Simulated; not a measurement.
**Phonon calculation, with input and output: KF (part 1 of 2)**

System: KF (Fm-3m, 2 atoms in the cell).
Method: DFT, PBEsol, plane waves, PAW, no spin polarisation.

The structure derives from an entry of the Crystallography Open Database. It belongs to a series of runs on one base structure; here: displacement of 0.15 Å, PAW files.

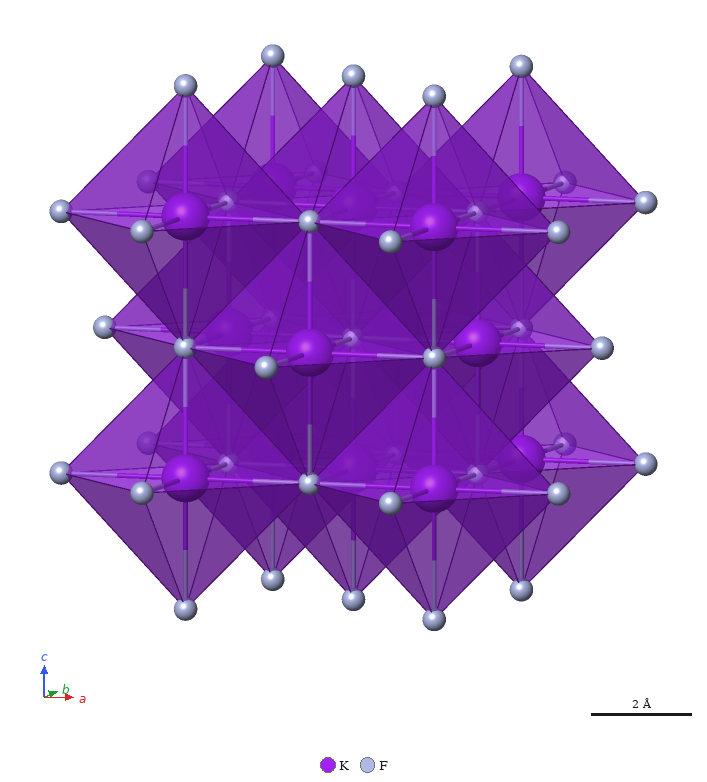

Fig. 1: The input geometry (polyhedral view of the cell 4 times as large as that of the calculation, set on its symmetry axes, seen slightly off an axis; polyhedra are completed across the faces of the cell). An atom can appear more than once, as a periodic image.

### Input file
```yaml
crystal:
  lattice:
    - [0.0, 2.65418623377, 2.65418623377]
    - [2.65418623377, 0.0, 2.65418623377]
    - [2.65418623377, 2.65418623377, 0.0]
  atoms:
    - { symbol: K, position: [0.0, 0.0, 0.0] }
    - { symbol: F, position: [0.5, 0.5, 0.5] }
kpoints:
  mp_grid: { grid: [6, 6, 6] }
scf:
  occupations: { method: fixed }
hamiltonian:
  xc: pbesol
  pseudopotentials: { kind: paw }
phonons:
  qmesh: [2, 2, 2]
  qpath:
    path:
      - [0.0, 0.0, 0.0]
      - [0.5, 0.0, 0.5]
      - [0.625, 0.25, 0.625]
      - [0.375, 0.375, 0.75]
      - [0.0, 0.0, 0.0]
      - [0.5, 0.5, 0.5]
      - [0.5, 0.25, 0.75]
      - [0.5, 0.0, 0.5]
    npoints: 6
  temperatures: { t_min: 0, t_max: 1000, t_step: 100 }
  amplitude: 0.15
```

Launched with:
```bash
dft run input.yaml --threads 1 --pin off --max-ram 3072MiB --backend cpu --events-out ev --progress --plain --runs-dir out
```

### Output
```
Engine: dft, aarch64-unknown-linux-gnu
Pseudopotentials: kind: paw
Pseudopotential: K, paw, valence charge 9, recommended cutoff 420 eV (normal), K.paw
Pseudopotential: F, paw, valence charge 7, recommended cutoff 420 eV (normal), F.paw
Functional definition: PBEsol
  exchange = pbesol_x
  correlation = pbesol_c
Crystal: 4 atoms, lattice volume = 74.792 Å³
Basis set: ecut = 420 eV, 1465 PW (Γ), FFT grids on a1, a2, −a1+a2+a3, exchange–correlation on 54×54×72 points (8 copies of the dense FFT grid, shifted against one another)
Bands: 20, of which v1, the nominal top of the filled ones, is band 16 counted from 1 (15 counted from 0)
Symmetry: 32 space group operations
k-points: 20 of 108
Non-local potential: K, projectors of the file, l = 0: 3, l = 1: 2, l = 2: 2
Non-local potential: F, projectors of the file, l = 0: 2, l = 1: 2, l = 2: 1
PAW form: soft (Blöchl's): semilocal exchange-correlation on the pseudo side does not see the compensation charge
PAW frozen core: K, regenerated for the run's functional, and the local potential with it (the file was generated under x = pbe(κ = 0.804, μ = 0.2195149727645171), c = pbe(β = 0.06672455060314922))
PAW frozen core: F, regenerated for the run's functional, and the local potential with it (the file was generated under x = pbe(κ = 0.804, μ = 0.2195149727645171), c = pbe(β = 0.06672455060314922))
PAW one-centre angular grid: K, 110 points (default); XC on 64 Gauss nodes
PAW one-centre angular grid: F, 110 points (default); XC on 64 Gauss nodes
Initial density: handed on by an earlier stage of this run
Initial wavefunctions: those handed on with the density
Functional: x = pbesol(κ = 0.804, μ = 0.12345679012345678), c = pbesol(β = 0.046)
SCF iter   1: F=—  HF=-4638.211279 eV  |F-HF|=—  |Δ(HF+E_count)|=         —  Δρ=5.27e-7  dr2=1.96e-10  ethr=3.13e-11  ⟨swp⟩=3.0  Hψ=1438  notcnv=0
preconditioner: auto → Resta (q_TF=auto, 2.368 Å⁻¹)  ε∞=3.0  [insulator: Δε(μ)=6.147 eV  Ē_g=16.157 eV  n_scr=20 (ndim 8)  ℏωp=22.7 eV  f_vac=0.110  ε∞_Penn≈3.0]
SCF iter   2: F=-4638.211279 eV  HF=-4638.211279 eV  |F-HF|=1.91e-10  |Δ(HF+E_count)|=  2.62e-10  Δρ=3.07e-7  dr2=4.06e-11  ethr=1.00e-12  ⟨swp⟩=3.0  Hψ=1086  notcnv=0
SCF 1 converged in 2 iterations: F = -4638.211279 eV  dr2 = 4.06e-11
  greatest PAW one-centre occupation: 0.987 electrons in one spin orbital (limit 2), on the K atom at site 2 (counted from 0), in its partial waves of l = 0
Crystal: 2 atoms, lattice volume = 37.396 Å³
Basis set: ecut = 420 eV, 725 PW (Γ), exchange–correlation on 54×54×54 points (8 copies of the dense FFT grid, shifted against one another)
Bands: 12, of which v1, the nominal top of the filled ones, is band 8 counted from 1 (7 counted from 0)
Symmetry: 48 space group operations
k-points: 30 of 216 (irreducible under 8 space group operations, time reversal used)
Initial density: read from a saved state, or passed on in memory by an earlier SCF of this step, an earlier step, the calling program or the single point that the run made first
Initial wavefunctions: pseudopotential atomic-orbital guess
iter 1 solved again at ethr=9.52e-7 eV; its pass at ethr=3.10e-3 eV (dr2=1.52e-4 eV) is discarded
SCF iter   1: F=—  HF=-2319.105639 eV  |F-HF|=—  |Δ(HF+E_count)|=         —  Δρ=9.14e-7  dr2=1.27e-10  ethr=9.52e-7  ⟨swp⟩=2.0  Hψ=2819  notcnv=0  defer=54
eigensolver tolerance schedule: the retry pair's looser diagonalisation over-reported the residual by 1195748.76 of it (diagonalisation noise at an unbounded share of the residual, at the tolerance the schedule requests for it); recorded, not acted on — ethr = c·dr2/N_el stays at c = 1.0e-1
preconditioner: auto → none  [insulator: Δε(μ)=6.147 eV  Ē_g=17.551 eV  n_scr=14 (ndim 8)  ℏωp=22.7 eV  f_vac=0.113  ε∞_Penn≈2.7]
SCF iter   2: F=—  HF=-2319.105640 eV  |F-HF|=—  |Δ(HF+E_count)|=   1.02e-6  Δρ=6.28e-7  dr2=1.19e-10  ethr=1.00e-12  ⟨swp⟩=3.1  Hψ=840  notcnv=0  defer=23
SCF iter   3: F=-2319.105640 eV  HF=-2319.105640 eV  |F-HF|=2.18e-11  |Δ(HF+E_count)|=  1.73e-11  Δρ=1.86e-7  dr2=9.38e-12  ethr=1.00e-12  ⟨swp⟩=3.5  Hψ=1760  notcnv=0
SCF 2 converged in 3 iterations: F = -2319.105640 eV  dr2 = 9.38e-12
  greatest PAW one-centre occupation: 0.987 electrons in one spin orbital (limit 2), on the K atom at site 0 (counted from 0), in its partial waves of l = 0
NSCF: frozen V_eff on 2 k-points
DFPT response loops at Γ: preconditioner auto → none (the input reference at scf.mixing.eps_inf says where Resta's filter doesn't serve); β = 0.50; Broyden in place of MSR1
Symmetry: 2 space group operations
k-points: 34 of 108 (time reversal used)
iter 1 solved again at ethr=3.32e-4 eV; its pass at ethr=3.10e-3 eV (dr2=1.06e-1 eV) is discarded
SCF iter   1: F=—  HF=-4638.228495 eV  |F-HF|=—  |Δ(HF+E_count)|=         —  Δρ=9.77e-3  dr2=1.07e-1  ethr=3.32e-4  ⟨swp⟩=1.0  Hψ=4096  notcnv=0  defer=20
preconditioner: auto → Resta (q_TF=auto, 2.368 Å⁻¹)  ε∞=3.0  [insulator: Δε(μ)=6.160 eV  Ē_g=16.167 eV  n_scr=20 (ndim 8)  ℏωp=22.7 eV  f_vac=0.113  ε∞_Penn≈3.0]
SCF iter   2: F=—  HF=-4638.191709 eV  |F-HF|=—  |Δ(HF+E_count)|=   3.68e-2  Δρ=3.39e-3  dr2=1.57e-2  ethr=3.32e-4  ⟨swp⟩=2.0  Hψ=1156  notcnv=0  defer=68
SCF iter   3: F=—  HF=-4638.186077 eV  |F-HF|=—  |Δ(HF+E_count)|=   5.63e-3  Δρ=1.01e-3  dr2=7.55e-4  ethr=4.89e-5  ⟨swp⟩=2.1  Hψ=1161  notcnv=0  defer=68
SCF iter   4: F=—  HF=-4638.185982 eV  |F-HF|=—  |Δ(HF+E_count)|=   9.59e-5  Δρ=2.38e-4  dr2=2.86e-5  ethr=2.36e-6  ⟨swp⟩=2.4  Hψ=1240  notcnv=0  defer=68
SCF iter   5: F=—  HF=-4638.185999 eV  |F-HF|=—  |Δ(HF+E_count)|=   1.71e-5  Δρ=2.03e-4  dr2=1.87e-5  ethr=8.93e-8  ⟨swp⟩=2.0  Hψ=1156  notcnv=0  defer=47
SCF iter   6: F=—  HF=-4638.185997 eV  |F-HF|=—  |Δ(HF+E_count)|=   1.54e-6  Δρ=4.43e-5  dr2=1.10e-6  ethr=5.86e-8  ⟨swp⟩=2.0  Hψ=898  notcnv=0  defer=1
SCF iter   7: F=—  HF=-4638.186000 eV  |F-HF|=—  |Δ(HF+E_count)|=   2.67e-6  Δρ=8.90e-6  dr2=5.28e-8  ethr=3.43e-9  ⟨swp⟩=2.0  Hψ=1082  notcnv=0
SCF iter   8: F=—  HF=-4638.186000 eV  |F-HF|=—  |Δ(HF+E_count)|=   1.13e-7  Δρ=4.33e-6  dr2=9.54e-9  ethr=1.65e-10  ⟨swp⟩=2.0  Hψ=1153  notcnv=0
SCF iter   9: F=—  HF=-4638.186000 eV  |F-HF|=—  |Δ(HF+E_count)|=   3.76e-9  Δρ=1.93e-6  dr2=1.84e-9  ethr=2.98e-11  ⟨swp⟩=2.0  Hψ=1154  notcnv=0
SCF iter  10: F=-4638.186000 eV  HF=-4638.186000 eV  |F-HF|=1.05e-10  |Δ(HF+E_count)|=  6.37e-10  Δρ=4.02e-7  dr2=9.84e-11  ethr=1.00e-12  ⟨swp⟩=3.0  Hψ=2755  notcnv=0
SCF 3 converged in 10 iterations: F = -4638.186000 eV  dr2 = 9.84e-11
iter 1 solved again at ethr=3.19e-4 eV; its pass at ethr=3.10e-3 eV (dr2=1.02e-1 eV) is discarded
SCF iter   1: F=—  HF=-4638.227984 eV  |F-HF|=—  |Δ(HF+E_count)|=         —  Δρ=1.70e-2  dr2=1.01e-1  ethr=3.19e-4  ⟨swp⟩=1.0  Hψ=3734  notcnv=0  defer=1
preconditioner: auto → Resta (q_TF=auto, 2.368 Å⁻¹)  ε∞=3.0  [insulator: Δε(μ)=6.045 eV  Ē_g=16.121 eV  n_scr=20 (ndim 8)  ℏωp=22.7 eV  f_vac=0.113  ε∞_Penn≈3.0]
SCF iter   2: F=—  HF=-4638.195589 eV  |F-HF|=—  |Δ(HF+E_count)|=   3.24e-2  Δρ=7.37e-3  dr2=1.74e-2  ethr=3.17e-4  ⟨swp⟩=2.0  Hψ=1032  notcnv=0  defer=64
SCF iter   3: F=—  HF=-4638.190962 eV  |F-HF|=—  |Δ(HF+E_count)|=   4.63e-3  Δρ=2.92e-3  dr2=2.79e-3  ethr=5.43e-5  ⟨swp⟩=2.1  Hψ=1195  notcnv=0  defer=68
SCF iter   4: F=—  HF=-4638.190384 eV  |F-HF|=—  |Δ(HF+E_count)|=   5.78e-4  Δρ=7.67e-4  dr2=7.39e-5  ethr=8.71e-6  ⟨swp⟩=2.0  Hψ=1224  notcnv=0  defer=67
SCF iter   5: F=—  HF=-4638.190426 eV  |F-HF|=—  |Δ(HF+E_count)|=   4.25e-5  Δρ=6.01e-5  dr2=2.55e-6  ethr=2.31e-7  ⟨swp⟩=2.1  Hψ=1105  notcnv=0  defer=40
SCF iter   6: F=—  HF=-4638.190432 eV  |F-HF|=—  |Δ(HF+E_count)|=   6.11e-6  Δρ=2.35e-5  dr2=4.26e-7  ethr=7.98e-9  ⟨swp⟩=2.1  Hψ=1065  notcnv=0
SCF iter   7: F=—  HF=-4638.190433 eV  |F-HF|=—  |Δ(HF+E_count)|=   5.82e-7  Δρ=2.79e-5  dr2=3.43e-7  ethr=1.33e-9  ⟨swp⟩=2.1  Hψ=1136  notcnv=0
SCF iter   8: F=—  HF=-4638.190433 eV  |F-HF|=—  |Δ(HF+E_count)|=   7.93e-8  Δρ=2.22e-6  dr2=2.01e-9  ethr=1.07e-9  ⟨swp⟩=2.0  Hψ=1122  notcnv=0
SCF iter   9: F=—  HF=-4638.190433 eV  |F-HF|=—  |Δ(HF+E_count)|=   4.56e-9  Δρ=5.73e-7  dr2=2.50e-10  ethr=6.28e-12  ⟨swp⟩=2.0  Hψ=1149  notcnv=0
SCF iter  10: F=-4638.190433 eV  HF=-4638.190433 eV  |F-HF|=1.46e-11  |Δ(HF+E_count)|=  7.50e-10  Δρ=9.23e-8  dr2=8.70e-12  ethr=1.00e-12  ⟨swp⟩=4.0  Hψ=2407  notcnv=0
SCF 4 converged in 10 iterations: F = -4638.190433 eV  dr2 = 8.70e-12
the harmonic batch is solved at displacements of 0.075 Å and a dr2 threshold of 1.0e-9 eV too, to whose constants those of the typed 0.15 Å and 1.0e-9 eV are held (scf.occupations.method, Limitations)
SCF iter   1: F=—  HF=-4638.211279 eV  |F-HF|=—  |Δ(HF+E_count)|=         —  Δρ=5.27e-7  dr2=1.96e-10  ethr=3.13e-11  ⟨swp⟩=3.0  Hψ=1438  notcnv=0
SCF iter   2: F=-4638.211279 eV  HF=-4638.211279 eV  |F-HF|=1.91e-10  |Δ(HF+E_count)|=  2.62e-10  Δρ=3.07e-7  dr2=4.06e-11  ethr=1.00e-12  ⟨swp⟩=3.0  Hψ=1086  notcnv=0
SCF 5 converged in 2 iterations: F = -4638.211279 eV  dr2 = 4.06e-11
Initial wavefunctions: pseudopotential atomic-orbital guess (no wavefunctions were taken with the density)
iter 1 solved again at ethr=7.75e-5 eV; its pass at ethr=3.10e-3 eV (dr2=2.48e-2 eV) is discarded
SCF iter   1: F=—  HF=-4638.215780 eV  |F-HF|=—  |Δ(HF+E_count)|=         —  Δρ=4.91e-3  dr2=2.70e-2  ethr=7.75e-5  ⟨swp⟩=1.1  Hψ=3812  notcnv=0  defer=55
preconditioner: auto → Resta (q_TF=auto, 2.368 Å⁻¹)  ε∞=3.0  [insulator: Δε(μ)=6.150 eV  Ē_g=16.160 eV  n_scr=20 (ndim 8)  ℏωp=22.7 eV  f_vac=0.113  ε∞_Penn≈3.0]
SCF iter   2: F=—  HF=-4638.206518 eV  |F-HF|=—  |Δ(HF+E_count)|=   9.26e-3  Δρ=1.70e-3  dr2=3.93e-3  ethr=7.75e-5  ⟨swp⟩=2.0  Hψ=1156  notcnv=0  defer=68
SCF iter   3: F=—  HF=-4638.205096 eV  |F-HF|=—  |Δ(HF+E_count)|=   1.42e-3  Δρ=5.02e-4  dr2=1.86e-4  ethr=1.23e-5  ⟨swp⟩=2.1  Hψ=1159  notcnv=0  defer=68
SCF iter   4: F=—  HF=-4638.205069 eV  |F-HF|=—  |Δ(HF+E_count)|=   2.63e-5  Δρ=8.71e-5  dr2=4.25e-6  ethr=5.80e-7  ⟨swp⟩=2.4  Hψ=1191  notcnv=0  defer=66
SCF iter   5: F=—  HF=-4638.205029 eV  |F-HF|=—  |Δ(HF+E_count)|=   4.05e-5  Δρ=9.65e-5  dr2=4.15e-6  ethr=1.33e-8  ⟨swp⟩=2.0  Hψ=1224  notcnv=0
SCF iter   6: F=—  HF=-4638.205028 eV  |F-HF|=—  |Δ(HF+E_count)|=   9.68e-7  Δρ=1.45e-5  dr2=1.09e-7  ethr=1.30e-8  ⟨swp⟩=2.0  Hψ=1155  notcnv=0
SCF iter   7: F=—  HF=-4638.205029 eV  |F-HF|=—  |Δ(HF+E_count)|=   6.85e-7  Δρ=2.74e-6  dr2=5.15e-9  ethr=3.42e-10  ⟨swp⟩=2.0  Hψ=1092  notcnv=0
SCF iter   8: F=—  HF=-4638.205029 eV  |F-HF|=—  |Δ(HF+E_count)|=   1.92e-8  Δρ=6.15e-7  dr2=4.01e-10  ethr=1.61e-11  ⟨swp⟩=2.0  Hψ=1143  notcnv=0
SCF iter   9: F=-4638.205029 eV  HF=-4638.205029 eV  |F-HF|=2.73e-11  |Δ(HF+E_count)|=  9.73e-10  Δρ=1.85e-7  dr2=2.10e-11  ethr=1.00e-12  ⟨swp⟩=4.0  Hψ=2400  notcnv=0
SCF 6 converged in 9 iterations: F = -4638.205029 eV  dr2 = 2.10e-11
iter 1 solved again at ethr=7.50e-5 eV; its pass at ethr=3.10e-3 eV (dr2=2.40e-2 eV) is discarded
```

Time and hardware: the PBEsol phonon run behind this took 1.8 min of wall time on one thread of Arm Neoverse V2, with a peak memory of 0.39 GiB. The host was shared, and the program was a development build.
